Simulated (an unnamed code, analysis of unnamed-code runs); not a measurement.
## Hyperfine coupling of Mn2+ on a Ca site in CaF2 (PBE)

Subject: Mn2+ on a Ca site in CaF2. Wanted: its hyperfine coupling, in one set-up (PBE, 108-site cell, PBE lattice, 420 eV, k: the single point 1/4 1/4 1/4). The model is a cell of 108 host atoms with 1 Ca taken out and 1 Mn put in. The isotropic coupling follows from the spin density at the nucleus, the nuclear g-factor and the total spin. A larger cell tests how far the defect's images disturb the number.

Measured beforehand: 55Mn, isotropic, printed as —97.8 10^-4 cm^-1: -293.2 MHz, by EPR (“Electronic structure of transition-atom impurities in semiconductors: Substitutional 3d impurities in silicon”, 1983, A. Zunger and U. Lindefelt).

Method: plane-wave PAW DFT, PBE; relaxation of all atoms of a defect supercell, in the unnamed code.

## (1) The starting structure

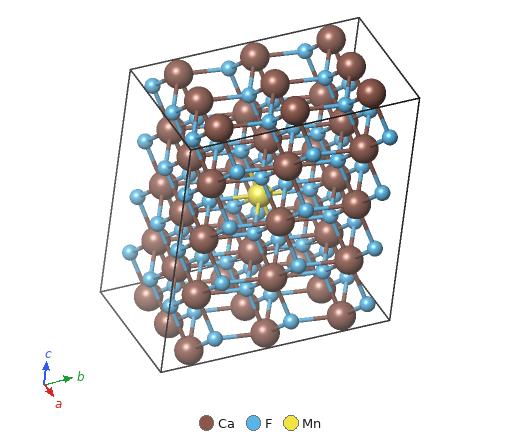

The cell as given, slightly off an axis (calcium brown, fluorine blue, manganese yellow). Some periodic images of atoms are drawn too.

The cell holds 108 atoms: 35 Ca, 72 F and 1 Mn. Its edges and angles: a = 11.689 Å, b = 11.689 Å, c = 15.586 Å, α = 60.0°, β = 60.0°, γ = 60.0°. It derives from CaF2 (space group Fm-3m). Nearest the centre at fractional (0.667, 0.333, 0.500): Mn91 at 0.00 Å, F78 at 2.39 Å, F80 at 2.39 Å, F42 at 2.39 Å, F89 at 2.39 Å, F45 at 2.39 Å, F92 at 2.39 Å, F56 at 2.39 Å.

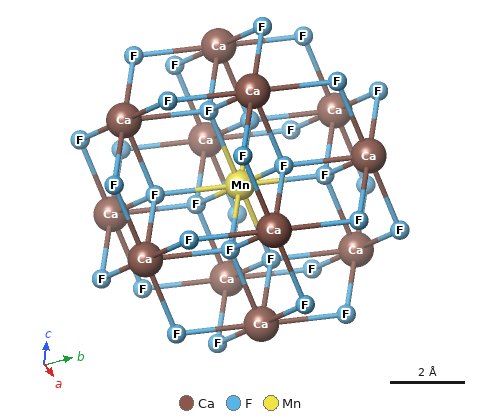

The atoms within 5 Å of the centre.

The host's primitive cell comes from a first run (plane-wave PAW DFT, PBE; relaxation of the host's cell and atoms): vectors of 3.896, 3.896 and 3.896 Å. That is 13.94 Å³ an atom, 2.7 % over the diffraction cell's volume. The supercell is built on it.

## (2) Relaxation, charge 0

Every later number rests on the structure around the defect, so the atoms are relaxed at the host's lattice first.

relax/input.yaml reads:

```yaml
relax:
  f_tol: 0.02
  max_steps: 80
  escape_saddle: false
crystal:
  lattice:
    - [0.0, 8.26565281, 8.26565281]
    - [8.26565281, 0.0, 8.26565281]
    - [11.02087041, 11.02087041, 0.0]
  atoms:
    - { symbol: Ca, position: [0.0, 0.0, 0.0] }
    - { symbol: F, position: [0.083333333, 0.083333333, 0.0625] }
[... 2 atom lines left out ...]
    - { symbol: F, position: [0.083333333, 0.083333333, 0.3125] }
[... 1 atom line left out ...]
    - { symbol: Ca, position: [0.0, 0.0, 0.5] }
    - { symbol: F, position: [0.083333333, 0.083333333, 0.5625] }
    - { symbol: F, position: [0.25, 0.25, 0.6875] }
[... 6 atom lines left out ...]
    - { symbol: Ca, position: [0.0, 0.333333333, 0.25] }
    - { symbol: F, position: [0.083333333, 0.416666667, 0.3125] }
    - { symbol: F, position: [0.25, 0.583333333, 0.4375] }
    - { symbol: Ca, position: [0.0, 0.333333333, 0.5] }
[... 1 atom line left out ...]
    - { symbol: F, position: [0.25, 0.583333333, 0.6875] }
[... 20 atom lines left out ...]
    - { symbol: F, position: [0.583333333, 0.25, 0.4375] }
[... 1 atom line left out ...]
    - { symbol: F, position: [0.416666667, 0.083333333, 0.5625] }
    - { symbol: F, position: [0.583333333, 0.25, 0.6875] }
[... 1 atom line left out ...]
    - { symbol: F, position: [0.416666667, 0.083333333, 0.8125] }
[... 3 atom lines left out ...]
    - { symbol: F, position: [0.583333333, 0.583333333, 0.1875] }
[... 1 atom line left out ...]
    - { symbol: F, position: [0.416666667, 0.416666667, 0.3125] }
    - { symbol: F, position: [0.583333333, 0.583333333, 0.4375] }
    - { symbol: Ca, position: [0.333333333, 0.333333333, 0.5] }
    - { symbol: F, position: [0.416666667, 0.416666667, 0.5625] }
    - { symbol: F, position: [0.583333333, 0.583333333, 0.6875] }
    - { symbol: Ca, position: [0.333333333, 0.333333333, 0.75] }
    - { symbol: F, position: [0.416666667, 0.416666667, 0.8125] }
[... 5 atom lines left out ...]
    - { symbol: F, position: [0.416666667, 0.75, 0.3125] }
[... 1 atom line left out ...]
    - { symbol: Ca, position: [0.333333333, 0.666666667, 0.5] }
    - { symbol: F, position: [0.416666667, 0.75, 0.5625] }
    - { symbol: F, position: [0.583333333, 0.916666667, 0.6875] }
[... 5 atom lines left out ...]
    - { symbol: F, position: [0.916666667, 0.25, 0.1875] }
[... 1 atom line left out ...]
    - { symbol: F, position: [0.75, 0.083333333, 0.3125] }
    - { symbol: F, position: [0.916666667, 0.25, 0.4375] }
    - { symbol: Ca, position: [0.666666667, 0.0, 0.5] }
    - { symbol: F, position: [0.75, 0.083333333, 0.5625] }
    - { symbol: F, position: [0.916666667, 0.25, 0.6875] }
    - { symbol: Ca, position: [0.666666667, 0.0, 0.75] }
    - { symbol: F, position: [0.75, 0.083333333, 0.8125] }
[... 3 atom lines left out ...]
    - { symbol: F, position: [0.916666667, 0.583333333, 0.1875] }
    - { symbol: Ca, position: [0.666666667, 0.333333333, 0.25] }
    - { symbol: F, position: [0.75, 0.416666667, 0.3125] }
    - { symbol: F, position: [0.916666667, 0.583333333, 0.4375] }
    - { symbol: Mn, position: [0.666666667, 0.333333333, 0.5], spin: 5.0 }
    - { symbol: F, position: [0.75, 0.416666667, 0.5625] }
[... 1 atom line left out ...]
    - { symbol: Ca, position: [0.666666667, 0.333333333, 0.75] }
[... 5 atom lines left out ...]
    - { symbol: Ca, position: [0.666666667, 0.666666667, 0.25] }
    - { symbol: F, position: [0.75, 0.75, 0.3125] }
    - { symbol: F, position: [0.916666667, 0.916666667, 0.4375] }
    - { symbol: Ca, position: [0.666666667, 0.666666667, 0.5] }
[... 1 atom line left out ...]
    - { symbol: F, position: [0.916666667, 0.916666667, 0.6875] }
[... 2 atom lines left out ...]
    - { symbol: F, position: [0.916666667, 0.916666667, 0.9375] }
basis:
  ecutwfc: 420
  xc_grid: 2
hamiltonian:
  xc: pbe
kpoints:
  mp_grid: { grid: [1, 1, 1], shift: [0.25, 0.25, 0.25] }
magnetization:
  spin_polarized: true
  initial_magnetization: 5
  spin_locking: { lock_magnetization: hard }
scf:
  occupations: { method: fermi_dirac, width: 0.01 }
  max_iter: 120
output:
  forces: true
checkpoint:
  write: "../relax.run"
  compress: false
  write_wavefunctions: true
  write_every: 100000
```

Run with:

```bash
$ dft run input.yaml --threads 4 --pin off --max-ram 7536MiB --backend cpu --events-out ev --progress --plain --runs-dir out
```

Numbers of over 12 decimals in the logs are rounded to 6 here.

Output:

```text
[... repeated set-up lines and file paths are left out, and long positions are rounded to six places ...]
Engine: dft, aarch64-unknown-linux-gnu
Pseudopotentials: kind: paw
Pseudopotential: Ca, paw, valence charge 10, recommended cutoff 420 eV (normal), Ca.paw
Pseudopotential: F, paw, valence charge 7, recommended cutoff 420 eV (normal), F.paw
Pseudopotential: Mn, paw, valence charge 15, recommended cutoff 420 eV (normal), Mn.paw
Functional definition: PBE
  parameter kappa = 0.804
  parameter beta = 0.066725
  exchange = pbe_x(kappa = kappa, mu = beta*pi^2/3)
  correlation = pbe_c(beta = beta)
Crystal: 108 atoms, lattice volume = 1505.914 Å³
Basis set: ecut = 420 eV, 29551 PW (Γ), exchange–correlation on 160×160×216 points (8 copies of the dense FFT grid, shifted against one another)
Bands: 545, of which v1, the nominal top of the filled ones, is band 435 counted from 1 (434 counted from 0)
Symmetry: 4 space group operations
Space group: C2/m (ITA 12), of the structure as read, at distance tolerance 1.1e-4 Å
Magnetic group: BNS 12.58 (UNI 65), of the structure as read, at distance tolerance 1.1e-4 Å
k-points: 1
Non-local potential: Ca, projectors of the file, l = 0: 3, l = 1: 2, l = 2: 2
Non-local potential: F, projectors of the file, l = 0: 2, l = 1: 2, l = 2: 1
Non-local potential: Mn, projectors of the file, l = 0: 3, l = 1: 2, l = 2: 3, l = 3: 1
PAW form: soft (Blöchl's): semilocal exchange-correlation on the pseudo side does not see the compensation charge
PAW one-centre angular grid: Ca, 110 points (default); XC on 64 Gauss nodes
PAW one-centre angular grid: F, 110 points (default); XC on 64 Gauss nodes
PAW one-centre angular grid: Mn, 590 points (default); XC on 64 Gauss nodes
Initial density: superposition of atomic densities (chi_scale 0.1, normalization cell, long waves kept (reshape's long-wave potential 0.08 eV rms))
Starting moments: Σ|m| = 5 μB on 1 of 108 sites
Initial wavefunctions: pseudopotential atomic-orbital guess
Functional: x = pbe(κ = 0.804, μ = 0.219515), c = pbe(β = 0.066725)
SCF iter   1: F=—  HF=-126039.389060 eV  |F-HF|=—  |Δ(HF+E_count)|=         —  Δρ=1.39e-1 (↑8.11e-2 ↓1.39e-1)  dr2=6.93e2  dr2_m=2.80e1  M=5.000 μB ∫|m|=5.079 μB  β_m=0.30  ethr=3.10e-3  ⟨swp⟩=10.5  Hψ=6384  notcnv=0
preconditioner: auto → Kerker (q_TF=auto, 2.489 Å⁻¹)  [metal: Δε(μ)=0.009 eV  Ē_g=15.124 eV  σ=0.010 eV  W_gap=0.23  n_scr=404 (ndim 8)  ℏωp=26.9 eV  f_vac=0.000  D(μ)=52.72/eV (n_scr^D=418)]
spin=Collinear: Kerker preconditioning applied to the charge; magnetization (m = ρ↑ − ρ↓) channel mixes plain (no charge-response kernel on spin).
SCF iter   2: F=—  HF=-125943.223679 eV  |F-HF|=—  |Δ(HF+E_count)|=    9.62e1  Δρ=3.63e-2 (↑3.29e-2 ↓3.63e-2)  dr2=8.96e1  dr2_m=9.60e-1  M=5.000 μB ∫|m|=5.058 μB  β_m=0.31  ethr=3.10e-3  ⟨swp⟩=5.5  Hψ=2816  notcnv=0  defer=151
SCF iter   3: F=—  HF=-125921.937902 eV  |F-HF|=—  |Δ(HF+E_count)|=    2.13e1  Δρ=2.20e-2 (↑1.91e-2 ↓2.20e-2)  dr2=3.41e1  dr2_m=9.63e-1  M=5.000 μB ∫|m|=5.126 μB  β_m=0.51  ethr=3.10e-3  ⟨swp⟩=3.5  Hψ=2585  notcnv=0  defer=210
SCF iter   4: F=—  HF=-125910.569493 eV  |F-HF|=—  |Δ(HF+E_count)|=    1.14e1  Δρ=8.27e-3 (↑7.28e-3 ↓8.27e-3)  dr2=5.20e0  dr2_m=6.82e-2  M=5.000 μB ∫|m|=5.088 μB  β_m=0.58  ethr=3.10e-3  ⟨swp⟩=3.5  Hψ=1960  notcnv=0  defer=209
SCF iter   5: F=—  HF=-125909.654524 eV  |F-HF|=—  |Δ(HF+E_count)|=   9.15e-1  Δρ=3.13e-3 (↑3.13e-3 ↓3.06e-3)  dr2=5.79e-1  dr2_m=9.93e-4  M=5.000 μB ∫|m|=5.041 μB  β_m=0.77  ethr=5.99e-4  ⟨swp⟩=2.5  Hψ=2136  notcnv=0  defer=209
SCF iter   6: F=—  HF=-125909.904704 eV  |F-HF|=—  |Δ(HF+E_count)|=   2.50e-1  Δρ=1.34e-3 (↑1.33e-3 ↓1.34e-3)  dr2=7.90e-2  dr2_m=1.06e-3  M=5.000 μB ∫|m|=5.023 μB  β_m=0.73  ethr=6.67e-5  ⟨swp⟩=4.5  Hψ=1354  notcnv=0  defer=209
SCF iter   7: F=—  HF=-125909.942652 eV  |F-HF|=—  |Δ(HF+E_count)|=   3.79e-2  Δρ=5.50e-4 (↑5.13e-4 ↓5.50e-4)  dr2=1.46e-2  dr2_m=1.65e-4  M=5.000 μB ∫|m|=5.022 μB  β_m=0.79  ethr=9.09e-6  ⟨swp⟩=4.0  Hψ=1962  notcnv=0  defer=209
SCF iter   8: F=—  HF=-125909.964316 eV  |F-HF|=—  |Δ(HF+E_count)|=   2.17e-2  Δρ=1.59e-4 (↑1.59e-4 ↓1.58e-4)  dr2=1.60e-3  dr2_m=2.15e-5  M=5.000 μB ∫|m|=5.021 μB  β_m=0.86  ethr=1.68e-6  ⟨swp⟩=3.5  Hψ=1779  notcnv=0  defer=209
SCF iter   9: F=—  HF=-125909.970295 eV  |F-HF|=—  |Δ(HF+E_count)|=   5.98e-3  Δρ=3.36e-5 (↑3.36e-5 ↓3.15e-5)  dr2=5.14e-5  dr2_m=2.07e-7  M=5.000 μB ∫|m|=5.021 μB  β_m=0.93  ethr=1.84e-7  ⟨swp⟩=2.5  Hψ=1789  notcnv=0  defer=209
SCF iter  10: F=—  HF=-125909.970508 eV  |F-HF|=—  |Δ(HF+E_count)|=   2.13e-4  Δρ=3.07e-5 (↑3.07e-5 ↓3.07e-5)  dr2=3.18e-5  dr2_m=7.11e-9  M=5.000 μB ∫|m|=5.021 μB  β_m=0.74  ethr=1.15e-9  ⟨swp⟩=4.0  Hψ=3254  notcnv=0
SCF iter  11: F=-125909.970507 eV  HF=-125909.970506 eV  |F-HF|=6.29e-7  |Δ(HF+E_count)|=   1.86e-6  Δρ=4.27e-6 (↑4.27e-6 ↓3.66e-6)  dr2=5.70e-7  dr2_m=1.14e-8  M=5.000 μB ∫|m|=5.021 μB  ethr=1.15e-9  ⟨swp⟩=1.0  Hψ=2782  notcnv=0
SCF 1 converged in 11 iterations: F = -125909.970507 eV  dr2 = 5.70e-7
  greatest PAW one-centre occupation: 1.004 electrons in one spin orbital (limit 2), on the Mn atom at site 90 (counted from 0), in its partial waves of l = 1
relax step   1: F+E_penalty+E_count = -125909.97050651 eV  Δ(F+E_penalty+E_count) = +0.000e0 eV  max|allowed force component| = 2.265e-1 eV/Å  Δτ_max = 0.0000 Å  (11 SCF iters, dr2 threshold 1.00e-5 eV, accepted)
[... the SCF cycles and remarks between the steps are left out from here to the last step ...]
relax step   2: F+E_penalty+E_count = -125910.06884400 eV  Δ(F+E_penalty+E_count) = -9.834e-2 eV  max|allowed force component| = 4.991e-2 eV/Å  Δτ_max = 0.0702 Å  (6 SCF iters, dr2 threshold 3.21e-6 eV, accepted)
relax step   3: F+E_penalty+E_count = -125910.07559890 eV  Δ(F+E_penalty+E_count) = -6.755e-3 eV  max|allowed force component| = 2.422e-2 eV/Å  Δτ_max = 0.0092 Å  (7 SCF iters, accepted)
SCF iter   1: F=—  HF=-125910.075582 eV  |F-HF|=—  |Δ(HF+E_count)|=         —  Δρ=1.45e-4 (↑1.44e-4 ↓1.45e-4)  dr2=1.29e-3  dr2_m=2.43e-7  M=5.000 μB ∫|m|=5.021 μB  β_m=0.30  ethr=4.52e-7  ⟨swp⟩=6.0  Hψ=3344  notcnv=0  defer=209
SCF iter   2: F=—  HF=-125910.075307 eV  |F-HF|=—  |Δ(HF+E_count)|=   2.75e-4  Δρ=9.20e-5 (↑9.14e-5 ↓9.20e-5)  dr2=5.24e-4  dr2_m=8.20e-8  M=5.000 μB ∫|m|=5.021 μB  β_m=0.54  ethr=1.49e-7  ⟨swp⟩=1.0  Hψ=1254  notcnv=0  defer=209
SCF iter   3: F=—  HF=-125910.075124 eV  |F-HF|=—  |Δ(HF+E_count)|=   1.83e-4  Δρ=1.76e-5 (↑1.75e-5 ↓1.76e-5)  dr2=1.57e-5  dr2_m=1.92e-8  M=5.000 μB ∫|m|=5.021 μB  β_m=0.68  ethr=6.03e-8  ⟨swp⟩=2.0  Hψ=1341  notcnv=0  defer=209
SCF iter   4: F=—  HF=-125910.076716 eV  |F-HF|=—  |Δ(HF+E_count)|=   1.59e-3  Δρ=8.41e-6 (↑8.41e-6 ↓8.09e-6)  dr2=2.41e-6  dr2_m=1.43e-8  M=5.000 μB ∫|m|=5.021 μB  β_m=0.61  ethr=1.81e-9  ⟨swp⟩=2.0  Hψ=1749  notcnv=0  defer=209
SCF iter   5: F=—  HF=-125910.076716 eV  |F-HF|=—  |Δ(HF+E_count)|=   2.98e-7  Δρ=2.17e-6 (↑2.15e-6 ↓2.17e-6)  dr2=2.17e-7  dr2_m=3.24e-10  M=5.000 μB ∫|m|=5.021 μB  β_m=0.80  ethr=2.78e-10  ⟨swp⟩=2.0  Hψ=1750  notcnv=0  defer=209
SCF iter   6: F=-125910.076716 eV  HF=-125910.076716 eV  |F-HF|=1.01e-8  |Δ(HF+E_count)|=   1.67e-7  Δρ=7.30e-7 (↑7.30e-7 ↓6.59e-7)  dr2=2.07e-8  dr2_m=5.17e-10  M=5.000 μB ∫|m|=5.021 μB  ethr=1.15e-11  ⟨swp⟩=3.0  Hψ=2836  notcnv=0
SCF 4 converged in 6 iterations: F = -125910.076716 eV  dr2 = 2.07e-8
relax step   4: F+E_penalty+E_count = -125910.07671633 eV  Δ(F+E_penalty+E_count) = -1.117e-3 eV  max|allowed force component| = 6.137e-3 eV/Å  Δτ_max = 0.0027 Å  (6 SCF iters, accepted)
NSCF: frozen V_eff on 1 k-points
the band table was solved once a step of the walk had ended and its energy, with any forces and stress, was formed, with the checks that follow a solve (4070 applications of the Hamiltonian). They found nothing against the state; [...]
SCF converged after 6 iterations
Stability checked in part: among states of this total moment the steps that led to this state did not find it unstable. No probe was made; neither looks for a lower state of another moment (fixed_total_moment; see scf.lower_state_search)
Magnetization: 5.0000 μB (437.0000 up, 432.0000 down)
Absolute magnetization: 5.0205 μB (∫|ρ↑−ρ↓|, with the PAW one-centre terms)
Spin contamination: 0.0040 ħ² per cell (⟨S²⟩ above its minimum at these occupations)
Per-site moments (μB) at R_I (Å): [(1.8111479646587192e-7, 0.984179), (8.614525847964027e-7, 0.984757), (1.0342605730584755e-5, 0.984505), [... 105 left out ...]
Free energy (F): -125910.076716 eV
Harris-Foulkes:  -125910.076716 eV  (|F-HF|=1.01e-8)
Internal energy: -125910.076716 eV  (E = F + TS)
E sigma→0 (E₀):  -125910.076716 eV
Fermi energy:    7.136372 (↑ 7.733128, ↓ 5.996139) eV
--- Per-component energies (eV) ---
  E_band       = -7171.034693
  E_kinetic    = 24963.253923
  E_local      = -67234.722696  (includes V_loc(G=0)·N_el)
  E_nonlocal   = 7753.492717
  E_hartree    = 24129.953325
  E_xc         = -10726.404081
  E_vxc        = -13582.538927  (∫ρ·V_xc dr)
  E_paw        = -45791.568905  (= ΣΔE_a)
  E_vpaw       = -7330.580934  (= ΣTr[D̂ρ^β])
  E_aug_tail   = 0.147163  (compensation charges beyond the density's cutoff)
  E_ewald      = -59004.228162
  E_smearing   = -0.000000  (= −TS)
  E_closure    = 0.000000  (closes the sum)
  Σ components = -125910.076716   (vs F -125910.076716, Δ=0.00e0)
--- Forces (eV/Å), atoms counted from 1 ---
  atom   1  Ca     0.00405708    -0.00405708    -0.00000000
  atom   2  F      0.00129885     0.00326419    -0.00449326
  [... 4 atoms left out ...]
  atom   7  Ca     0.00161341    -0.00161341    -0.00000000
  [... 34 atoms left out ...]
  atom  42  F      0.00266282     0.00266282     0.00355217
  [... 2 atoms left out ...]
  atom  45  F     -0.00266488    -0.00266488     0.00223223
  [... 8 atoms left out ...]
  atom  54  F     -0.00300928     0.00287046    -0.00284179
  [... 1 atom left out ...]
  atom  56  F     -0.00287046     0.00300928     0.00284179
  [... 21 atoms left out ...]
  atom  78  F      0.00287046    -0.00300928    -0.00284179
  [... 1 atom left out ...]
  atom  80  F      0.00300928    -0.00287046     0.00284179
  [... 8 atoms left out ...]
  atom  89  F      0.00266488     0.00266488    -0.00223223
  [... 1 atom left out ...]
  atom  91  Mn     0.00000000     0.00000000     0.00000000
  atom  92  F     -0.00266282    -0.00266282    -0.00355217
  [... 16 atoms left out ...]
  max |Σ_I F_I| component: 5.64e-18 eV/Å
--- Band table (eV) ---
  k-point 0 ↑: bands = ["-74.6685", "-43.4241", "-43.4240", "-43.4240", [... 537 left out ...] "13.0019", "13.0046", "13.0353", "13.0561"]
  k-point 0 ↓: bands = ["-69.5550", "-38.4064", "-38.4064", "-38.4064", [... 537 left out ...] "13.0058", "13.0105", "13.0483", "13.0599"]
--- Relaxed structure (4 steps of the walk, 4 accepted, 0 SCFs on fresh bases) ---
  F+E_penalty+E_count = -125910.07671633 eV   max|allowed force component| = 6.137e-3 eV/Å
  atoms:
    - { symbol: Ca, position: [-6.058594611970276e-5, 6.058594611971279e-5, 0] }
    - { symbol: F, position: [0.083129, 0.083385, 0.062836] }
    [... 4 atoms left out ...]
    - { symbol: Ca, position: [-0.001538, 0.001538, 0.500000] }
    [... 34 atoms left out ...]
    - { symbol: F, position: [0.585464, 0.252131, 0.439177] }
    [... 2 atoms left out ...]
    - { symbol: F, position: [0.585558, 0.252225, 0.682488] }
    [... 8 atoms left out ...]
    - { symbol: F, position: [0.585475, 0.576827, 0.439177] }
    [... 1 atom left out ...]
    - { symbol: F, position: [0.423173, 0.414525, 0.560823] }
    [... 21 atoms left out ...]
    - { symbol: F, position: [0.910160, 0.252141, 0.439177] }
    [... 1 atom left out ...]
    - { symbol: F, position: [0.747859, 0.089840, 0.560823] }
    [... 8 atoms left out ...]
    - { symbol: F, position: [0.747775, 0.414442, 0.317512] }
    [... 1 atom left out ...]
    - { symbol: Mn, position: [0.666667, 0.333333, 0.500000] }
    - { symbol: F, position: [0.747869, 0.414536, 0.560823] }
    [... 16 atoms left out ...]
```

The job ended after 3.8 min (4 threads of Arm Neoverse V1, shared host; peak memory 6 GiB).

(Continued in part 2 of 2.)

[Logs are printed without paths, hosts, clocks, repeated set-up lines and the standing remarks that a program may print on its own settings, such as how far it seeks lower states.]

[Hosts, paths, dates, database ids (printed as entryN), source tags and the programs' standing remarks are cut or masked in the printed files.]

[For some hosts the program warned that the k-mesh of the response run may be too coarse for force constants and the static dielectric constant; such warnings are not shown here.]
